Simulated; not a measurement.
# Ge3Sb2Te6: a Ge vacancy, part 3 of 4

What does a Ge vacancy do to the electrons of Ge3Sb2Te6 (C2/m host)? The defect is relaxed in a supercell and its densities are compared with the perfect crystal's.

DFT PBE, scalar-relativistic, plane waves, PAW.

### 4 The neutral defect

input.yaml

```yaml
crystal:
  lattice:
    - [-2.642225, 6.09615, 8.154663]
    - [-2.642225, -6.09615, 8.154663]
    - [10.918211, 0.0, 8.154663]
  atoms:
    - { symbol: Ge, position: [0.8270404825, 0.3415865081, 0.175902467] }
    - { symbol: Ge, position: [0.3260344682, 0.3073411321, 0.6875048124] }
    - { symbol: Ge, position: [0.8552847687, 0.8124958362, 0.6727222536] }
    - { symbol: Ge, position: [0.2559957724, 0.2198822229, 0.0124378051] }
    - { symbol: Ge, position: [0.77124483, 0.754729987, 0.0055067862] }
    - { symbol: Ge, position: [0.2801718626, 0.7705699749, 0.4867761801] }
    - { symbol: Ge, position: [0.7415155492, 0.2331179592, 0.5183333296] }
    - { symbol: Ge, position: [0.2266068409, 0.1544635433, 0.3007463701] }
    - { symbol: Ge, position: [0.6656352868, 0.6528614046, 0.3493322198] }
    - { symbol: Ge, position: [0.1927133977, 0.6536448666, 0.8359537655] }
    - { symbol: Ge, position: [0.6732040423, 0.1614042589, 0.8143504841] }
    - { symbol: Sb, position: [0.9238695975, 0.8822649404, 0.3434536916] }
    - { symbol: Sb, position: [0.417254586, 0.4243785503, 0.3302881334] }
    - { symbol: Sb, position: [0.9304640821, 0.4274990477, 0.8316430091] }
    - { symbol: Sb, position: [0.433525566, 0.8788048121, 0.8492418563] }
    - { symbol: Sb, position: [0.6127969776, 0.0749808364, 0.1622144948] }
    - { symbol: Sb, position: [0.0727319608, 0.5715546355, 0.2025471398] }
    - { symbol: Sb, position: [0.5807251729, 0.565252865, 0.6995215542] }
    - { symbol: Sb, position: [0.1003631792, 0.0671786978, 0.6696912783] }
    - { symbol: Te, position: [0.0831108492, 0.0988945028, 0.1790313912], spin: 0.2 }
    - { symbol: Te, position: [0.5956474792, 0.6116213461, 0.1627056846], spin: 0.2 }
    - { symbol: Te, position: [0.1046134073, 0.6213505866, 0.6426476229] }
    - { symbol: Te, position: [0.5671499887, 0.0978776438, 0.6579740175] }
    - { symbol: Te, position: [0.489938407, 0.0058353549, -0.0098160793], spin: 0.2 }
    - { symbol: Te, position: [0.0086154992, 0.5346761914, -0.0176896245] }
    - { symbol: Te, position: [0.4928494433, 0.5263281076, 0.499516129] }
    - { symbol: Te, position: [-0.039610054, -0.0090371036, 0.5155534544] }
    - { symbol: Te, position: [0.3273135359, 0.3498221925, 0.1523349471] }
    - { symbol: Te, position: [0.8775367175, 0.8872716056, 0.1136240553] }
    - { symbol: Te, position: [0.367721256, 0.8861522688, 0.6090089358] }
    - { symbol: Te, position: [0.8207742414, 0.338125677, 0.6582906201] }
    - { symbol: Te, position: [0.7459506409, 0.27618122, -0.0256148672] }
    - { symbol: Te, position: [0.2262084971, 0.7596694113, -0.0033741159], spin: 0.2 }
    - { symbol: Te, position: [0.7236204899, 0.7540501824, 0.5079926823] }
    - { symbol: Te, position: [0.2322613266, 0.2752491779, 0.4863494398] }
    - { symbol: Te, position: [0.4196166268, 0.9060024086, 0.2674301885], spin: 0.2 }
    - { symbol: Te, position: [0.8906968159, 0.4069520091, 0.3412670774] }
    - { symbol: Te, position: [0.3934861881, 0.3996642447, 0.8438849595] }
    - { symbol: Te, position: [0.8993006091, 0.929028743, 0.8306879474] }
    - { symbol: Te, position: [0.1040734397, 0.6064545133, 0.4009370104], spin: 0.2 }
    - { symbol: Te, position: [0.6693001463, 0.1836577081, 0.320836257] }
    - { symbol: Te, position: [0.1614871862, 0.1657086659, 0.8404050986] }
    - { symbol: Te, position: [0.615861156, 0.6054518729, 0.9067531513] }
magnetization:
  spin_polarized: true
basis:
  ecutwfc: 420
  fft_grid_basis: typed
kpoints:
  mp_grid: { grid: [1, 1, 1] }
hamiltonian:
  xc: pbe
  pseudopotentials: { kind: paw }
scf:
  occupations: { method: gaussian, width: 0.05 }
output:
  forces: true
  stress: false
  eigenvalues: true
  bader: true
  write_density: true
  volumetric_format: npy
  populations: true
```

Launch:

```console
$ dft run input.yaml --threads 8 --pin off --max-ram 16384MiB --backend cpu --events-out ev --progress --plain --runs-dir out
```

The program printed:

```text
Warning: RAYON_NUM_THREADS=8 ignored (pool sized by the plan → 8); use --threads N
Engine: dft, aarch64-unknown-linux-gnu
Pseudopotentials: kind: paw
Pseudopotential: Ge, paw, valence charge 14, recommended cutoff 420 eV (normal), Ge.paw
Pseudopotential: Sb, paw, valence charge 15, recommended cutoff 420 eV (normal), Sb.paw
Pseudopotential: Te, paw, valence charge 16, recommended cutoff 420 eV (normal), Te.paw
Functional definition: PBE
  parameter kappa = 0.804
  parameter beta = 0.06672455060314922
  exchange = pbe_x(kappa = kappa, mu = beta*pi^2/3)
  correlation = pbe_c(beta = beta)
Crystal: 43 atoms, lattice volume = 1348.234 Å³
Basis set: ecut = 420 eV, 26395 PW (Γ), exchange–correlation on 144×144×192 points (8 copies of the dense FFT grid, shifted against one another)
Bands: 396, of which v1, the nominal top of the filled ones, is band 329 counted from 1 (328 counted from 0)
Symmetry: 1 space group operations
Space group: P1 (ITA 1), of the structure as read, at distance tolerance 1.1e-4 Å
Magnetic group: BNS 1.1 (UNI 1), of the structure as read, at distance tolerance 1.1e-4 Å
k-points: 1
Non-local potential: Ge, projectors of the file, l = 0: 2, l = 1: 2, l = 2: 3, l = 3: 1
Non-local potential: Sb, projectors of the file, l = 0: 2, l = 1: 2, l = 2: 2, l = 3: 2
Non-local potential: Te, projectors of the file, l = 0: 2, l = 1: 2, l = 2: 2, l = 3: 2
PAW form: soft (Blöchl's): semilocal exchange-correlation on the pseudo side does not see the compensation charge
PAW one-centre angular grid: Ge, 590 points (default); XC on 64 Gauss nodes
PAW one-centre angular grid: Sb, 590 points (default); XC on 64 Gauss nodes
PAW one-centre angular grid: Te, 590 points (default); XC on 64 Gauss nodes
Initial density: superposition of atomic densities (chi_scale 0.1, normalization cell)
Starting moments: Σ|m| = 1.2 μB on 6 of 43 sites
Initial wavefunctions: pseudopotential atomic-orbital guess
Functional: x = pbe(κ = 0.804, μ = 0.2195149727645171), c = pbe(β = 0.06672455060314922)
iter 1 solved again at ethr=8.73e-4 eV; its pass at ethr=3.10e-3 eV (dr2=5.75e0 eV) is discarded
SCF iter   1: F=—  HF=-266641.702535 eV  |F-HF|=—  |Δ(HF+E_count)|=         —  Δρ=8.51e-3 (↑8.44e-3 ↓8.51e-3)  dr2=5.74e0  dr2_m=1.56e-1  M=0.000 μB ∫|m|=0.179 μB  β_m=0.30  ethr=8.73e-4  ⟨swp⟩=3.0  Hψ=3921  notcnv=0
preconditioner: auto → Resta (q_TF=auto, 2.421 Å⁻¹)  ε∞=4.4  [insulator: Δε(μ)=0.481 eV  Ē_g=8.253 eV  σ=0.050 eV  W_gap=1.00  n_scr=314 (ndim 8)  ℏωp=15.3 eV  f_vac=0.028  D(μ)=0.00/eV (n_scr^D=0)  ε∞_Penn≈4.4]
spin=Collinear: Resta preconditioning applied to the charge; magnetization (m = ρ↑ − ρ↓) channel mixes plain (no charge-response kernel on spin).
SCF iter   2: F=—  HF=-266641.075946 eV  |F-HF|=—  |Δ(HF+E_count)|=   6.27e-1  Δρ=6.14e-3 (↑6.14e-3 ↓6.09e-3)  dr2=2.31e0  dr2_m=7.78e-2  M=0.000 μB ∫|m|=0.140 μB  β_m=0.30  ethr=8.72e-4  ⟨swp⟩=4.0  Hψ=928  notcnv=0
SCF iter   3: F=—  HF=-266640.827623 eV  |F-HF|=—  |Δ(HF+E_count)|=   2.48e-1  Δρ=2.91e-3 (↑2.91e-3 ↓2.71e-3)  dr2=2.76e-1  dr2_m=3.87e-2  M=0.000 μB ∫|m|=0.111 μB  β_m=0.30  ethr=3.50e-4  ⟨swp⟩=6.0  Hψ=1248  notcnv=0
SCF iter   4: F=—  HF=-266640.834262 eV  |F-HF|=—  |Δ(HF+E_count)|=   6.64e-3  Δρ=1.44e-3 (↑1.30e-3 ↓1.44e-3)  dr2=3.42e-2  dr2_m=1.93e-2  M=0.000 μB ∫|m|=0.086 μB  β_m=0.30  ethr=4.20e-5  ⟨swp⟩=2.0  Hψ=1100  notcnv=0  defer=118
SCF iter   5: F=—  HF=-266640.835629 eV  |F-HF|=—  |Δ(HF+E_count)|=   1.37e-3  Δρ=9.66e-4 (↑8.99e-4 ↓9.66e-4)  dr2=6.81e-3  dr2_m=9.64e-3  M=0.000 μB ∫|m|=0.067 μB  β_m=0.30  ethr=5.20e-6  ⟨swp⟩=2.0  Hψ=886  notcnv=0  defer=118
SCF iter   6: F=—  HF=-266640.837964 eV  |F-HF|=—  |Δ(HF+E_count)|=   2.33e-3  Δρ=6.38e-4 (↑6.38e-4 ↓6.33e-4)  dr2=1.07e-3  dr2_m=4.82e-3  M=0.000 μB ∫|m|=0.052 μB  β_m=0.30  ethr=1.03e-6  ⟨swp⟩=2.0  Hψ=1248  notcnv=0  defer=118
SCF iter   7: F=—  HF=-266640.839139 eV  |F-HF|=—  |Δ(HF+E_count)|=   1.18e-3  Δρ=4.49e-4 (↑4.49e-4 ↓4.44e-4)  dr2=2.52e-4  dr2_m=2.41e-3  M=0.000 μB ∫|m|=0.041 μB  β_m=0.30  ethr=1.63e-7  ⟨swp⟩=2.0  Hψ=858  notcnv=0  defer=118
Mixer restart at iter 7: flushing history
spin-set hold released at iteration 7 (site moments contracting): the magnetisation degrees of freedom join the quasi-Newton model from the next iteration; the mixer history was flushed
SCF iter   8: F=—  HF=-266640.839472 eV  |F-HF|=—  |Δ(HF+E_count)|=   3.33e-4  Δρ=3.17e-4 (↑3.17e-4 ↓3.16e-4)  dr2=1.57e-4  dr2_m=1.21e-3  M=0.000 μB ∫|m|=0.033 μB  β_m=0.65  ethr=3.83e-8  ⟨swp⟩=2.0  Hψ=747  notcnv=0  defer=118
SCF iter   9: F=—  HF=-266640.839899 eV  |F-HF|=—  |Δ(HF+E_count)|=   4.27e-4  Δρ=1.67e-5 (↑1.67e-5 ↓1.64e-5)  dr2=2.38e-5  dr2_m=1.53e-6  M=0.000 μB ∫|m|=0.007 μB  β_m=0.78  ethr=2.39e-8  ⟨swp⟩=2.0  Hψ=902  notcnv=0  defer=118
SCF iter  10: F=—  HF=-266640.840272 eV  |F-HF|=—  |Δ(HF+E_count)|=   3.73e-4  Δρ=9.47e-6 (↑9.47e-6 ↓8.89e-6)  dr2=1.85e-5  dr2_m=3.27e-7  M=0.000 μB ∫|m|=0.004 μB  β_m=0.88  ethr=3.61e-9  ⟨swp⟩=2.0  Hψ=824  notcnv=0  defer=118
SCF iter  11: F=—  HF=-266640.840279 eV  |F-HF|=—  |Δ(HF+E_count)|=   6.76e-6  Δρ=4.24e-6 (↑3.86e-6 ↓4.24e-6)  dr2=5.50e-6  dr2_m=2.26e-8  M=0.000 μB ∫|m|=0.001 μB  β_m=0.87  ethr=2.81e-9  ⟨swp⟩=2.0  Hψ=816  notcnv=0  defer=118
SCF iter  12: F=—  HF=-266640.840281 eV  |F-HF|=—  |Δ(HF+E_count)|=   1.31e-6  Δρ=1.58e-6 (↑1.58e-6 ↓1.52e-6)  dr2=6.77e-7  dr2_m=7.05e-10  M=0.000 μB ∫|m|=0.000 μB  β_m=0.82  ethr=8.35e-10  ⟨swp⟩=2.0  Hψ=836  notcnv=0  defer=118
SCF iter  13: F=—  HF=-266640.840281 eV  |F-HF|=—  |Δ(HF+E_count)|=   2.19e-7  Δρ=6.97e-7 (↑6.97e-7 ↓6.95e-7)  dr2=1.09e-7  dr2_m=1.39e-9  M=-0.000 μB ∫|m|=0.000 μB  β_m=0.82  ethr=1.03e-10  ⟨swp⟩=2.0  Hψ=992  notcnv=0  defer=118
SCF iter  14: F=—  HF=-266640.840281 eV  |F-HF|=—  |Δ(HF+E_count)|=   3.57e-8  Δρ=3.85e-7 (↑3.85e-7 ↓3.78e-7)  dr2=2.73e-8  dr2_m=6.83e-10  M=-0.000 μB ∫|m|=0.000 μB  β_m=0.91  ethr=1.52e-11  ⟨swp⟩=10.0  Hψ=3383  notcnv=0
SCF iter  15: F=-266640.840281 eV  HF=-266640.840281 eV  |F-HF|=8.91e-9  |Δ(HF+E_count)|=   2.01e-8  Δρ=2.62e-7 (↑2.62e-7 ↓2.08e-7)  dr2=1.56e-8  dr2_m=9.94e-11  M=-0.000 μB ∫|m|=0.000 μB  ethr=4.15e-12  ⟨swp⟩=3.0  Hψ=1508  notcnv=0
SCF 1 converged in 15 iterations: F = -266640.840281 eV  dr2 = 1.56e-8
WARN: the starting moments were not kept: the SCF closed with an absolute magnetisation of 6.2e-5 μB, where they sum to 1.2 μB in size (6 sites). That is at most 0.1 of that sum. Measured as dr2_m measures the in/out step, that magnetisation stands 2.5e-11 eV from none, at or under the dr2_threshold of 1.0e-7 eV: it is no larger than a step whose dr2_m would equal this threshold. The system may hold no moment; this SCF shows only that its start led to no more than that. To try another start: raise the starting moments (crystal.atoms[].spin, magnetization.per_species, magnetization.initial_magnetization, or on a non-collinear deck that types none of these the spinor_matrix: blocks that start its atoms; where the total moment is fixed, keep their sum and leave initial_magnetization as it is; typed ones take the place of any that the run laid by itself, positive ones on a crystal's lanthanoids without a Hubbard term where scf.initial_density.shell_occupations: [] is typed) or, if the notice of its spin-set hold's release reads "site moments contracting" or "site moments show no strong build", lengthen the hold (scf.mixing.spin_hold: { on: { confirm: 4 } }). Each may lead to a state that holds a moment. A second SCF, from the converged charge density, with the starting moments and any scf.initial_density.shell_occupations laid on it anew, would have followed, and was not run: the deck does not ask for one (magnetization.retry_lost_moments is false, the default). To let it run, set magnetization.retry_lost_moments: true and run the deck again, where that key's refused combinations let it; where memory then withholds it, that run's warning says so.
SCF converged after 15 iterations
Magnetization: -0.0000 μB (329.0000 up, 329.0000 down)
Absolute magnetization: 0.0001 μB (∫|ρ↑−ρ↓|, with the PAW one-centre terms)
Spin contamination: 0.0000 ħ² per cell (⟨S²⟩ above its minimum at these occupations)
Per-site moments (μB) at R_I (Å): [(7.521408133699745e-7, 1.150414946482575), (8.39335817408326e-8, 1.1453896547738949), (1.0053705624236448e-7, 1.1175657965272432), (9.25341747819234e-7, 1.133147101684655), (3.3877770817318157e-7, 1.1570312515948882), (2.870605018351744e-7, 1.145044352865043), (1.2644622244312786e-7, 1.127116882150522), (1.3959589105164678e-6, 1.133849196052674), (6.129683822270349e-7, 1.1271424603415903), (6.247681889728637e-7, 1.1330301864972856), (2.287240038588865e-7, 1.1561991114510937), (1.117477791384795e-6, 1.209650160602766), (8.897004145159449e-7, 1.2269640230531886), (7.077232821706223e-7, 1.2027986877874106), (1.391948914020598e-6, 1.1879641528308331), (9.863398393216262e-7, 1.1812396330717427), (1.248920384533907e-6, 1.2112037943383818), (4.038037949561327e-7, 1.195454545820088), (2.431881967150169e-7, 1.1890155577226926), (-2.670936170143653e-6, 1.1501802171352997), (-2.3723540219645223e-6, 1.189784837039845), (-1.623094987934452e-7, 1.1293183010636008), (-6.627707271262543e-8, 1.127116882150522), (-2.2358035077338888e-6, 1.133147101684655), (-2.2022162962506778e-7, 1.1330301864972856), (6.974961742092146e-8, 1.1271424603415903), (1.4420034898425877e-7, 1.1175657965272432), (-2.114576709908407e-7, 1.133849196052674), (1.4123887218798813e-7, 1.1812396330717427), (1.4979873069786695e-7, 1.145044352865043), (-1.1348926761879705e-7, 1.1739339811722591), (-4.724546340213179e-8, 1.2027986877874106), (-2.7152439137679385e-6, 1.1745703117431692), (-4.236111946579155e-8, 1.2031685170253996), (-8.678005571373682e-8, 1.2269640230531886), (-3.1331285484761074e-6, 1.153092769681318), (-4.460896508202802e-7, 1.160004951810788), (-1.1744056971673471e-7, 1.1574483994436213), (-2.627827921824685e-7, 1.1561991114510937), (-2.7296955032249328e-6, 1.209650160602766), (-8.809049077755694e-8, 1.150414946482575), (3.9293475729010575e-8, 1.14644603777699), (1.414501134318235e-7, 1.2058674416913435)]
Free energy (F): -266640.840281 eV
Harris-Foulkes:  -266640.840281 eV  (|F-HF|=8.91e-9)
Internal energy: -266640.840281 eV  (E = F + TS)
E sigma→0 (E₀):  -266640.840281 eV
Fermi energy:    8.280598 eV
--- Per-component energies (eV) ---
  E_band       = -9618.802580
  E_kinetic    = 7169.510044
  E_local      = -72972.527236  (includes V_loc(G=0)·N_el)
  E_nonlocal   = 0.566001
  E_hartree    = 38273.645484
  E_xc         = -4908.474661
  E_vxc        = -3958.829514  (∫ρ·V_xc dr)
  E_paw        = -170656.144830  (= ΣΔE_a)
  E_vpaw       = -16404.811185  (= ΣTr[D̂ρ^β])
  E_aug_tail   = -0.001044  (compensation charges beyond the density's cutoff)
  E_ewald      = -63547.414039
  E_smearing   = -0.000000  (= −TS)
  E_closure    = 0.000000  (closes the sum)
  Σ components = -266640.840281   (vs F -266640.840281, Δ=0.00e0)
--- Forces (eV/Å), atoms counted from 1 ---
  atom   1  Ge     0.00439036     0.00247371     0.00539872
  atom   2  Ge    -0.00015764     0.00436014     0.00743278
  atom   3  Ge     0.04890784     0.00957686    -0.01819451
  atom   4  Ge     0.00227408     0.01033803    -0.01580528
  atom   5  Ge    -0.02391385     0.00902559    -0.00500121
  atom   6  Ge     0.00934800     0.00991707    -0.01070493
  atom   7  Ge    -0.00007120     0.00463818     0.00213811
  atom   8  Ge    -0.01191980     0.00356918    -0.01361308
  atom   9  Ge    -0.01800934     0.01641949     0.00059976
  atom  10  Ge     0.00522096     0.00112371     0.00772903
  atom  11  Ge    -0.00393107    -0.00777658     0.01390029
  atom  12  Sb     0.00214412    -0.01088546    -0.01129710
  atom  13  Sb     0.00155501     0.01217133    -0.01308438
  atom  14  Sb    -0.01412355    -0.00661686     0.00431409
  atom  15  Sb    -0.03993391    -0.00074255     0.01762437
  atom  16  Sb    -0.01965024    -0.00567904     0.00725315
  atom  17  Sb    -0.01197330     0.01845046     0.00118859
  atom  18  Sb     0.00626088     0.00564366    -0.00932342
  atom  19  Sb    -0.00546605     0.00242618     0.00197764
  atom  20  Te    -0.01033096     0.00119411     0.02435047
  atom  21  Te     0.02099896     0.00270429     0.00482945
  atom  22  Te     0.00795344     0.00495902     0.00250506
  atom  23  Te    -0.00566352     0.01165477     0.00141577
  atom  24  Te     0.02876461    -0.02928369    -0.01379453
  atom  25  Te    -0.00053466     0.00399386     0.00189894
  atom  26  Te     0.01479583    -0.00852260    -0.01162999
  atom  27  Te    -0.02938736    -0.00292537     0.01728444
  atom  28  Te     0.00823432    -0.01384608     0.00973963
  atom  29  Te     0.00687701    -0.00496597     0.00859682
  atom  30  Te     0.00762628    -0.01293692     0.00185186
  atom  31  Te     0.00597016     0.00285124    -0.00346192
  atom  32  Te     0.01112198     0.00388900    -0.00523956
  atom  33  Te     0.01063728     0.00010383    -0.00868181
  atom  34  Te    -0.00686472    -0.00778742     0.00970373
  atom  35  Te    -0.00610120    -0.00061511    -0.00084174
  atom  36  Te    -0.00816974    -0.01230559     0.00853037
  atom  37  Te     0.01486852    -0.01314000    -0.00306266
  atom  38  Te    -0.01139322    -0.01846788    -0.00331774
  atom  39  Te    -0.00439926    -0.00569083    -0.01753450
  atom  40  Te     0.01213214     0.01438109    -0.00270507
  atom  41  Te     0.00791217    -0.00239200    -0.00489988
  atom  42  Te     0.00545493     0.00755878     0.00257543
  atom  43  Te    -0.01145326     0.00115230     0.00935239
  max |Σ_I F_I| component: 4.10e-6 eV/Å
--- Band table (eV) ---
[... 2 lines left out ...]
--- Löwdin populations: 43 sites ---
  site symbol       q [e]    m [muB]
     0     Ge     14.1203     0.0000
     1     Ge     14.0928     0.0000
     2     Ge     14.0855     0.0000
     3     Ge     14.1041     0.0000
     4     Ge     14.0992     0.0000
     5     Ge     14.0975     0.0000
     6     Ge     14.1287     0.0000
     7     Ge     14.0860     0.0000
     8     Ge     14.0743     0.0000
     9     Ge     14.0866     0.0000
    10     Ge     14.0826     0.0000
    11     Sb     14.8244     0.0000
    12     Sb     14.7583     0.0000
    13     Sb     14.7620     0.0000
    14     Sb     14.8038     0.0000
    15     Sb     14.7741     0.0000
    16     Sb     14.8214     0.0000
    17     Sb     14.7805     0.0000
    18     Sb     14.7966     0.0000
    19     Te     15.9041    -0.0000
    20     Te     15.9821    -0.0000
    21     Te     15.9509    -0.0000
    22     Te     15.9102    -0.0000
    23     Te     15.9394    -0.0000
    24     Te     15.8869    -0.0000
    25     Te     15.8901     0.0000
    26     Te     15.8852     0.0000
    27     Te     15.8982    -0.0000
    28     Te     16.0082     0.0000
    29     Te     16.0209     0.0000
    30     Te     15.9845    -0.0000
    31     Te     16.0841    -0.0000
    32     Te     16.1158    -0.0000
    33     Te     16.0502    -0.0000
    34     Te     16.0659    -0.0000
    35     Te     15.9495    -0.0000
    36     Te     15.8827    -0.0000
    37     Te     15.8555    -0.0000
    38     Te     15.8755    -0.0000
    39     Te     15.9702    -0.0000
    40     Te     15.9395    -0.0000
    41     Te     15.9185     0.0000
    42     Te     15.9895     0.0000
  spilling = 0.002528 (of n_electrons = 658.000000)
--- Bader charges: 43 sites ---
  site symbol  charge [e]  shift [e]    m [muB]
     0     Ge      0.3871     0.0000     0.0000
     1     Ge      0.3963     0.0001     0.0000
     2     Ge      0.3877     0.0004     0.0000
     3     Ge      0.3515     0.0001     0.0000
     4     Ge      0.3703     0.0000     0.0000
     5     Ge      0.3683     0.0001     0.0000
     6     Ge      0.3454     0.0001     0.0000
     7     Ge      0.3506     0.0001     0.0000
     8     Ge      0.3833     0.0001     0.0000
     9     Ge      0.4051     0.0002     0.0000
    10     Ge      0.4308     0.0000     0.0000
    11     Sb      0.3692     0.0000     0.0000
    12     Sb      0.4528     0.0000     0.0000
    13     Sb      0.4453     0.0000     0.0000
    14     Sb      0.3768     0.0000     0.0000
    15     Sb      0.4093     0.0000     0.0000
    16     Sb      0.3762     0.0000     0.0000
    17     Sb      0.4210     0.0000     0.0000
    18     Sb      0.4003     0.0000     0.0000
    19     Te     -0.2893     0.0000     0.0000
    20     Te     -0.2945     0.0000     0.0000
    21     Te     -0.3607     0.0002     0.0000
    22     Te     -0.3572     0.0001     0.0000
    23     Te     -0.3297     0.0001     0.0000
    24     Te     -0.3585     0.0002     0.0000
    25     Te     -0.3582     0.0002     0.0000
    26     Te     -0.3588     0.0003     0.0000
    27     Te     -0.2868     0.0001     0.0000
    28     Te     -0.2913     0.0000     0.0000
    29     Te     -0.3094     0.0000     0.0000
    30     Te     -0.3654     0.0000     0.0000
    31     Te     -0.3142     0.0000     0.0000
    32     Te     -0.3297     0.0000     0.0000
    33     Te     -0.3040     0.0000     0.0000
    34     Te     -0.2955     0.0000     0.0000
    35     Te     -0.2574     0.0000     0.0000
    36     Te     -0.2988     0.0000     0.0000
    37     Te     -0.3168     0.0000     0.0000
    38     Te     -0.3114     0.0000     0.0000
    39     Te     -0.1837     0.0000     0.0000
    40     Te     -0.3248     0.0000     0.0000
    41     Te     -0.3123     0.0000     0.0000
    42     Te     -0.2190     0.0000     0.0000
  estimated error of the sums over rays = 5.1e-4 e
```

Run time: 61 s. Hardware: 8 threads of Arm Neoverse V2, shared host; peak memory 3.1 GiB.

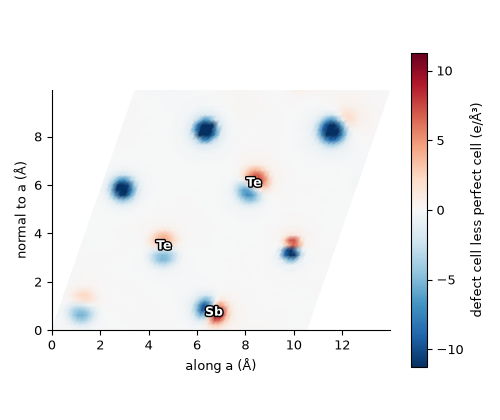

Density of the defect cell less that of the perfect one in a lattice plane of the grid's cell (edges 10.52 and 10.52 Å, at 0.162 of the third edge), which holds Sb and Te; moved atoms show as pairs of gain and loss.

(Continued in part 4 of 4.)
